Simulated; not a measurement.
**YCo5: Hubbard U from linear response**

Wanted: U for Co in YCo5 without fitting to experiment.

Main program and level: unnamed code; functionals named at each step; plane waves, collinear spin, no spin–orbit coupling.

In doubt: warnings of the run leave room for a lower electronic state (in some of the runs), so energies may not be the lowest and differences between runs may mislead.

### Step 1. Set-up

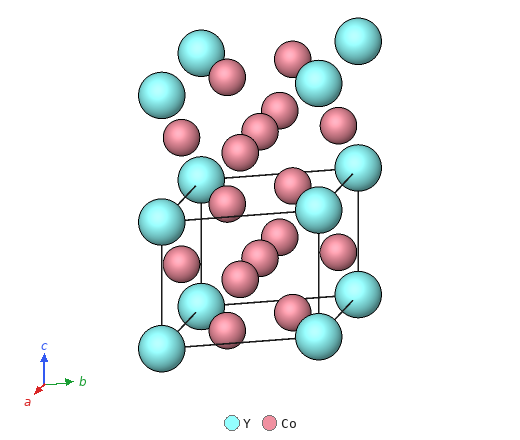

The starting structure, seen slightly off an axis (yttrium teal, cobalt pink). 1×1×2 cells are drawn. Some periodic images of atoms are drawn too.

### Step 2. The magnetic state

The response depends on the magnetic state, so a state is chosen first.

2 starts were run under PBE; the lowest per atom is taken, and its run is shown. Energies are taken at zero occupation width. All starts end ferromagnetic.

Input file input.yaml:

```yaml
crystal:
  lattice:
    - [4.942, 0.0, 0.0]
    - [-2.471, 4.279897546, 0.0]
    - [0.0, 0.0, 3.976]
  atoms:
    - { symbol: "Y", position: [0.0, 0.0, 0.0] }
    - { symbol: Co, position: [0.333333333, 0.666666667, 0.0], spin: 2.0 }
    - { symbol: Co, position: [0.666666667, 0.333333333, 0.0], spin: 2.0 }
    - { symbol: Co, position: [0.5, 0.0, 0.5], spin: 2.0 }
    - { symbol: Co, position: [0.5, 0.5, 0.5], spin: 2.0 }
    - { symbol: Co, position: [0.0, 0.5, 0.5], spin: 2.0 }
magnetization:
  spin_polarized: true
kpoints:
  mp_grid: { grid: [7, 7, 8] }
hamiltonian:
  xc: pbe
scf:
  occupations: { method: fermi_dirac, width: 0.09 }
output:
  eigenvalues: true
```

On the command line:

```sh
$ dft run input.yaml --threads 4 --pin off --max-ram 14336MiB --backend cpu --events-out ev --progress --plain --runs-dir out
```

Numbers of over 12 decimals in the logs are rounded to 6 here.

What it wrote:

```text
Engine: dft, aarch64-unknown-linux-gnu
Pseudopotentials: kind: paw
Pseudopotential: Y, paw, valence charge 11, recommended cutoff 420 eV (normal), Y.paw
Pseudopotential: Co, paw, valence charge 17, recommended cutoff 420 eV (normal), Co.paw
Functional definition: PBE
  parameter kappa = 0.804
  parameter beta = 0.066725
  exchange = pbe_x(kappa = kappa, mu = beta*pi^2/3)
  correlation = pbe_c(beta = beta)
Crystal: 6 atoms, lattice volume = 84.097 Å³
Basis set: ecut = 420 eV, 1675 PW (Γ)
Bands: 64, of which v1, the nominal top of the filled ones, is band 48 counted from 1 (47 counted from 0)
Symmetry: 24 space group operations
Space group: P6/mmm (ITA 191), of the structure as read, at distance tolerance 4.4e-5 Å
Magnetic group: BNS 191.233 (UNI 1463), of the structure as read, at distance tolerance 4.4e-5 Å
k-points: 40 of 392
Non-local potential: Y, projectors of the file, l = 0: 3, l = 1: 2, l = 2: 2, l = 3: 1
Non-local potential: Co, projectors of the file, l = 0: 3, l = 1: 2, l = 2: 3, l = 3: 1
PAW form: soft (Blöchl's): semilocal exchange-correlation on the pseudo side does not see the compensation charge
PAW one-centre angular grid: Y, 590 points (default); XC on 64 Gauss nodes
PAW one-centre angular grid: Co, 590 points (default); XC on 64 Gauss nodes
Initial density: superposition of atomic densities (chi_scale 0.1, normalization cell, long waves kept (reshape's long-wave potential 0.00 eV rms))
Starting moments: Σ|m| = 10 μB on 5 of 6 sites
Initial wavefunctions: pseudopotential atomic-orbital guess
Functional: x = pbe(κ = 0.804, μ = 0.219515), c = pbe(β = 0.066725)
[...]
SCF 1 converged in 16 iterations: F = -29480.187442 eV  dr2 = 3.45e-9
[...]
SCF converged after 16 iterations
Magnetization: 7.2344 μB (51.6172 up, 44.3828 down)
Absolute magnetization: 8.7529 μB (∫|ρ↑−ρ↓|, with the PAW one-centre terms)
Spin contamination: 0.2962 ħ² per cell (⟨S²⟩ above its minimum at these occupations)
Per-site moments (μB) at R_I (Å): [(-0.177859, 1.176972), (1.574673, 1.009355), (1.574673, 1.009355), (1.605624, 1.009355), (1.605624, 1.009355), (1.605624, 1.009355)]
Free energy (F): -29480.187442 eV
Harris-Foulkes:  -29480.187442 eV  (|F-HF|=3.20e-9)
Internal energy: -29479.941188 eV  (E = F + TS)
E sigma→0 (E₀):  -29480.064315 eV
Entropy (-TS):   -0.246253 eV (-41.042 meV/atom)
Fermi energy:    15.644614 eV
--- Per-component energies (eV) ---
  E_band       = -1526.392734
  E_kinetic    = 2574.925227
  E_local      = -17834.471579  (includes V_loc(G=0)·N_el)
  E_nonlocal   = 2320.654425
  E_hartree    = 7568.695748
  E_xc         = -968.047566
  E_vxc        = -1224.443711  (∫ρ·V_xc dr)
  E_paw        = -10403.079450  (= ΣΔE_a)
  E_vpaw       = -2500.454519  (= ΣTr[D̂ρ^β])
  E_aug_tail   = 0.000461  (compensation charges beyond the density's cutoff)
  E_ewald      = -12738.618455
  E_smearing   = -0.246253  (= −TS)
  E_closure    = 0.000000  (closes the sum)
  Σ components = -29480.187442   (vs F -29480.187442, Δ=0.00e0)
--- Band table (eV; the first three rows and the last of 80) ---
  k-point 0 ↑: bands = [... 44 lower, 14.0327, 14.3069, 14.3069, 15.1524, 15.1524, 15.1586, 16.5714, 16.8151, ... 12 higher]
  k-point 1 ↑: bands = [... 44 lower, 14.0377, 14.3374, 14.3374, 14.9737, 14.9737, 15.1587, 16.0683, 16.5665, ... 12 higher]
  k-point 2 ↑: bands = [... 44 lower, 14.0879, 14.4793, 14.4793, 14.5389, 14.5389, 14.6691, 15.1588, 16.4482, ... 12 higher]
  k-point 39 ↓: bands = [... 44 lower, 15.7065, 15.7119, 15.8492, 15.9479, 16.1164, 16.3791, 16.5155, 16.7682, ... 12 higher]
```

The job ended after 12 s (4 threads of Arm Neoverse V2, shared host; peak memory 0.66 GiB; 44 s of CPU time).

```csv
start,atoms,final state,energy (meV an atom)
parallel +++++,6,ferromagnetic,0.0
"compensated q=(1/2,1/2,0) +−+−+−−+−+",12,ferromagnetic,0.7
```

Spin moment in the sphere by atom:

```csv
atom,spin moment in the sphere (μB)
Y1,-0.18
Co2,1.57
Co3,1.57
Co4,1.61
Co5,1.61
Co6,1.61
```

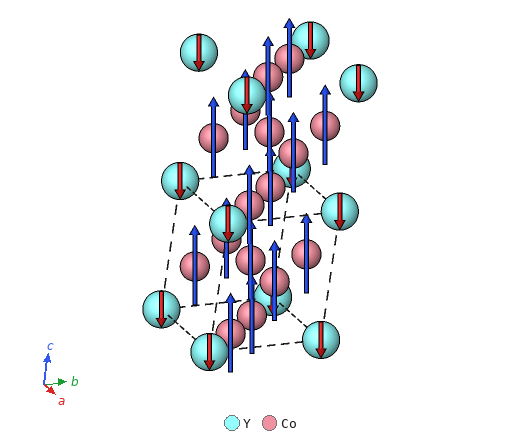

Spin moment in the sphere as arrows, the longest 1.61 μB. Up and down stand for the sign. Arrows give size and sign along the axis of quantisation, drawn up and down the page. Each arrow also spans its atom, so small moments look longer than they are. The two directions have two colours. 1×1×2 cells are drawn. Some periodic images of atoms are drawn too.

Spin density of the compensated q=(1/2,1/2,0) +−+−+−−+−+ start:

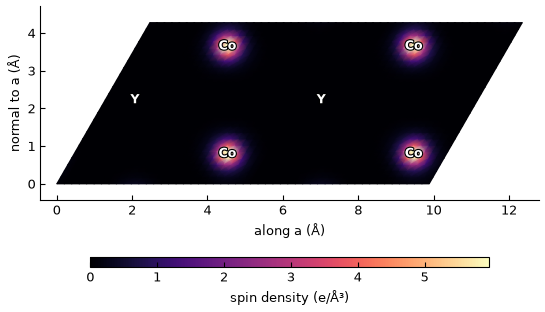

Spin density in the ab plane at fractional z = 0.000, with atoms of Y and Co within 0.2 Å of it. The map starts off the cell's origin, so that atoms lie inside it.

### Step 3. PBE

A run without U, to see what the plain functional makes of this start.

Input file input.yaml:

```yaml
crystal:
  lattice:
    - [4.942, 0.0, 0.0]
    - [-2.471, 4.279897546, 0.0]
    - [0.0, 0.0, 3.976]
  atoms:
    - { symbol: "Y", position: [0.0, 0.0, 0.0] }
    - { symbol: Co, position: [0.333333333, 0.666666667, 0.0], spin: 1.7 }
    - { symbol: Co, position: [0.666666667, 0.333333333, 0.0], spin: 1.7 }
    - { symbol: Co, position: [0.5, 0.0, 0.5], spin: 1.8 }
    - { symbol: Co, position: [0.5, 0.5, 0.5], spin: 1.8 }
    - { symbol: Co, position: [0.0, 0.5, 0.5], spin: 1.8 }
magnetization:
  spin_polarized: true
kpoints:
  mp_grid: { grid: [8, 8, 8] }
hamiltonian:
  xc: pbe
scf:
  occupations: { method: fermi_dirac, width: 0.1 }
output:
  eigenvalues: true
```

What it wrote:

```text
[...]
Crystal: 6 atoms, lattice volume = 84.097 Å³
Basis set: ecut = 420 eV, 1675 PW (Γ)
Bands: 63, of which v1, the nominal top of the filled ones, is band 48 counted from 1 (47 counted from 0)
Symmetry: 24 space group operations
[...]
k-points: 50 of 512
[...]
Starting moments: Σ|m| = 8.8 μB on 5 of 6 sites
[...]
SCF iter   1: F=—  HF=-29481.651552 eV  |F-HF|=—  |Δ(HF+E_count)|=         —  Δρ=1.06e-1 (↑5.71e-2 ↓1.06e-1)  dr2=1.41e1  dr2_m=5.49e-1  M=8.367 μB ∫|m|=9.193 μB  β_m=0.30  ethr=3.10e-3  ⟨swp⟩=5.7  Hψ=19053  notcnv=0  defer=72
[...]
SCF iter  15: F=-29480.214820 eV  HF=-29480.214820 eV  |F-HF|=4.04e-8  |Δ(HF+E_count)|=   3.82e-9  Δρ=6.22e-6 (↑1.63e-6 ↓6.22e-6)  dr2=4.47e-8  dr2_m=5.31e-9  M=7.174 μB ∫|m|=8.698 μB  ethr=3.67e-11  ⟨swp⟩=6.3  Hψ=17841  notcnv=0
SCF 1 converged in 15 iterations: F = -29480.214820 eV  dr2 = 4.47e-8
[...]
SCF converged after 15 iterations
Magnetization: 7.1736 μB (51.5868 up, 44.4132 down)
Absolute magnetization: 8.6991 μB (∫|ρ↑−ρ↓|, with the PAW one-centre terms)
[...]
Per-site moments (μB) at R_I (Å): [(-0.177891, 1.176972), (1.565752, 1.009355), (1.565752, 1.009355), (1.592600, 1.009355), (1.592600, 1.009355), (1.592600, 1.009355)]
Free energy (F): -29480.214820 eV
[...]
Internal energy: -29479.910743 eV  (E = F + TS)
E sigma→0 (E₀):  -29480.062782 eV
Entropy (-TS):   -0.304077 eV (-50.679 meV/atom)
Fermi energy:    15.643422 eV
[...]
--- Band table (eV; the first three rows and the last of 100) ---
  k-point 0 ↑: bands = [... 44 lower, 14.0435, 14.3169, 14.3169, 15.1610, 15.1610, 15.1691, 16.5772, 16.8203, ... 11 higher]
  k-point 1 ↑: bands = [... 44 lower, 14.0485, 14.3473, 14.3473, 14.9821, 14.9821, 15.1691, 16.0718, 16.5720, ... 11 higher]
  k-point 2 ↑: bands = [... 44 lower, 14.0994, 14.4884, 14.4884, 14.5464, 14.5464, 14.6741, 15.1692, 16.4527, ... 11 higher]
  k-point 49 ↓: bands = [... 44 lower, 15.6557, 15.7193, 15.8793, 15.9185, 16.1748, 16.3009, 16.5293, 16.8719, ... 11 higher]
```

The job ended after 13 s (4 threads; peak memory 0.72 GiB).

Read from the output:

- magnetization: 7.174 μB
- final state: ferromagnetic
- largest moment: 1.593 μB

### Step 4. PBE, one cell

The cheapest recipe shifts the site in the one cell.

input.yaml: that of step 3 with these lines changed.

```diff
@@ -15,5 +15,8 @@
 kpoints:
-  mp_grid: { grid: [8, 8, 8] }
+  mp_grid: { grid: [7, 7, 7] }
 hamiltonian:
   xc: pbe
+  hubbard:
+    sites: [{ species: Co, l: d, u_eff: linear-response }]
+    projectors: ortho-atomic
 scf:
```

What it wrote:

```text
[...]
davidson cushion auto → off  (block headroom 10 ≥ Hubbard manifold empty extent 8; pin scf.eigensolver.cushion to override)
LR-U cycle 1: input U_eff = [0.000, 0.000, 0.000, 0.000, 0.000] eV
Crystal: 6 atoms, lattice volume = 84.097 Å³
Basis set: ecut = 420 eV, 1675 PW (Γ)
Bands: 63, of which v1, the nominal top of the filled ones, is band 48 counted from 1 (47 counted from 0)
Symmetry: 24 space group operations
[...]
k-points: 32 of 343
[...]
Starting moments: Σ|m| = 8.8 μB on 5 of 6 sites
[...]
iter 1 solved again at ethr=5.82e-3 eV; its pass at ethr=1.00e-1 eV (dr2=5.58e0 eV) is discarded
[...]
SCF iter   9: F=—  HF=-29480.211896 eV  |F-HF|=—  |Δ(HF+E_count)|=   2.00e-3  Δρ=2.89e-3 (↑1.85e-3 ↓2.89e-3)  dr2=1.22e-2  dr2_m=1.50e-3  M=7.183 μB ∫|m|=8.606 μB  β_m=0.30  ethr=3.93e-5  ⟨swp⟩=2.0  Hψ=7361  notcnv=0  defer=2
[...]
spin-set hold released at iteration 9 (site moments contracting): the magnetisation degrees of freedom join the quasi-Newton model from the next iteration; the mixer history was flushed
SCF iter  10: F=—  HF=-29480.216221 eV  |F-HF|=—  |Δ(HF+E_count)|=   4.33e-3  Δρ=5.57e-3 (↑9.62e-4 ↓5.57e-3)  dr2=1.75e-2  dr2_m=7.26e-3  M=7.195 μB ∫|m|=8.629 μB  β_m=0.45  ethr=1.27e-5  ⟨swp⟩=2.2  Hψ=7386  notcnv=0  defer=1
[...]
SCF iter  27: F=-29480.221032 eV  HF=-29480.221032 eV  |F-HF|=0.00e0  |Δ(HF+E_count)|=  1.09e-11  Δρ=3.39e-8 (↑3.39e-8 ↓2.21e-8)  dr2=1.61e-12  dr2_m=7.31e-14  M=7.228 μB ∫|m|=8.734 μB  ethr=2.09e-12 (applied; sched 1.00e-12)  ⟨swp⟩=2.0  Hψ=7319  notcnv=0
SCF 1 converged in 27 iterations: F = -29480.221032 eV  dr2 = 1.61e-12
[...]
Symmetry: 12 space group operations
k-points: 32 of 343 (time reversal used)
[...]
Starting moments: Σ|m| = 8.8 μB on 5 of 6 sites; this step starts from the density that it was given
[...]
eigensolver tolerance schedule calibrated: the retry pair's looser diagonalisation under-reported the residual by θ = 0.22 (0.13/decade); ethr = c·dr2/N_el runs at the constant in force after the calibration composes with the one it found (an armed cap, an earlier calibration), c = 5.5e-2
[...]
SCF 2 converged in 17 iterations: F = -29480.122884 eV  dr2 = 1.86e-12
Symmetry: 8 space group operations
k-points: 64 of 343
[...]
SCF 3 converged in 17 iterations: F = -29480.123148 eV  dr2 = 2.29e-12
LR-U cycle 1: largest |computed − input| of the U and V asked for = 5.0410 eV
LR-U result after 1 cycle(s), on one cell, whose images are shifted too, at d_alpha = 0.0125 eV:
  orbit [1, 2]: n₀ = 7.8529, χ₀ = -1.3552 eV⁻¹, χ = -0.1725 eV⁻¹, U = 5.041 eV (written back: yes)
  orbit [3, 4, 5]: n₀ = 7.8318, χ₀ = -1.3860 eV⁻¹, χ = -0.1798 eV⁻¹, U = 4.835 eV (written back: yes)
Signs of the perturbation — each orbit's converged response is one sign's alone; on orbit [1, 2], the minus sign is not solved: the plus sign's trace and free energy read its response alike; on orbit [3, 4, 5], the minus sign is not solved: the plus sign's trace and free energy read its response alike
[...]
spin-set hold released at iteration 15 (site moments' squared step at or under half its running peak, from the soft ceiling on): the magnetisation degrees of freedom join the quasi-Newton model from the next iteration; the mixer history was flushed
[...]
SCF 4 converged in 44 iterations: F = -29465.799772 eV  dr2 = 2.35e-8
[...]
SCF 5 converged in 9 iterations: F = -29466.856178 eV  dr2 = 4.13e-9
[...]
SCF 6 converged in 2 iterations: F = -29466.856178 eV  dr2 = 1.20e-9
Symmetry: 4 space group operations
k-points: 100 of 343
[...]
SCF 7 converged in 10 iterations: F = -29466.984890 eV  dr2 = 1.28e-8
[...]
SCF 8 converged in 2 iterations: F = -29466.984890 eV  dr2 = 2.20e-9
Symmetry: 2 space group operations
k-points: 172 of 343
[...]
SCF 9 converged in 9 iterations: F = -29467.092793 eV  dr2 = 2.90e-9
[...]
SCF 10 converged in 2 iterations: F = -29467.092793 eV  dr2 = 2.94e-10
[...]
an SCF along what the orbitals of the run's state read of its open shells (or to have them read: on a GPU, or by another smearing), with 22 of the crystal's symmetry operations given up (172 k-points in place of 32), reached no lower state that the run goes on to. This is no proof of a minimum
k-points: 64 of 343 (time reversal used)
[...]
an SCF from an earlier converged SCF that another search, or another magnetic order, replaced, along what its orbitals showed of its open shells (or to have them read), with 20 of the crystal's symmetry operations given up (64 k-points in place of 32), reached no lower state that the run goes on to. This is no proof of a minimum
SCF converged after 2 iterations
Stability not told: the SCF's own minimisation came to no verdict on its close; the lowest value that the minimisation read is 1.6e-2 (residual 1.2e-2): no lower mode is shown, and none is ruled out
Magnetization: 8.8438 μB (52.4219 up, 43.5781 down)
Absolute magnetization: 10.0159 μB (∫|ρ↑−ρ↓|, with the PAW one-centre terms)
[...]
Per-site moments (μB) at R_I (Å): [(-0.211064, 1.176972), (1.837326, 1.009355), (1.837326, 1.009355), (1.864786, 1.009355), (1.833264, 1.009355), (1.848980, 1.009355)]
Free energy (F): -29467.092793 eV
[...]
Internal energy: -29466.994814 eV  (E = F + TS)
E sigma→0 (E₀):  -29467.043804 eV
Entropy (-TS):   -0.097979 eV (-16.330 meV/atom)
Fermi energy:    16.041280 eV
[...]
--- Band table (eV; the first three rows and the last of 344) ---
  k-point 0 ↑: bands = [... 44 lower, 12.4954, 12.5731, 12.7157, 13.3722, 13.4436, 13.6318, 16.3260, 16.3371, ... 11 higher]
  k-point 1 ↑: bands = [... 44 lower, 12.5351, 12.6446, 12.7445, 13.2115, 13.2678, 13.5702, 15.6039, 16.2384, ... 11 higher]
  k-point 2 ↑: bands = [... 44 lower, 12.5808, 12.7652, 12.8481, 12.9212, 13.1182, 13.5380, 13.8000, 15.9486, ... 11 higher]
  k-point 171 ↓: bands = [... 44 lower, 16.5747, 16.8146, 17.7090, 18.1406, 18.3071, 18.6144, 18.7690, 18.8656, ... 11 higher]
Occupation matrices written to <dir>
```

Wall time 17 min (4 threads); peak memory 5.9 GiB.

Bare and screened response, and U:

```csv
site,electrons,χ₀ (1/eV),χ (1/eV),U (eV)
Co2 and 1 alike,7.853,-1.355,-0.1725,5.04
Co4 and 2 alike,7.832,-1.386,-0.1798,4.83
```

For Co2 the on-site elements alone give 1/χ₀ − 1/χ = 5.06 eV, the inverses of the full matrices 4.83 eV, and the program reports 5.04 eV, after an interpolation towards a dense mesh that it makes on unshifted meshes and on single cells of several shells. The state, moments and gap printed next belong to the closing SCF at this U.

This step gave:

| Quantity | Value |
| --- | --- |
| magnetization | 8.844 μB |
| final state | ferromagnetic |
| largest moment | 1.865 μB |

U on Co is 4.94 eV, as a mean over unlike sites. All images of the site are shifted together here, so the value is not converged.

The run warns that the state on which the response was measured is in doubt.

[end of part 1 of 2]

[Logs and program files are shortened in this print: banners, set-up blocks, solver, clock and traceback lines can be left out without a mark of their own.]

[Logs are printed without paths, hosts, clocks, repeated set-up lines and the standing remarks that a program may print on its own settings, such as how far it seeks lower states.]

[Hosts, paths, dates, database ids (printed as entryN), source tags and the programs' standing remarks are cut or masked in the printed files.]

[Where a cell is said to come from a database of computed structures, the database is the Materials Project.]
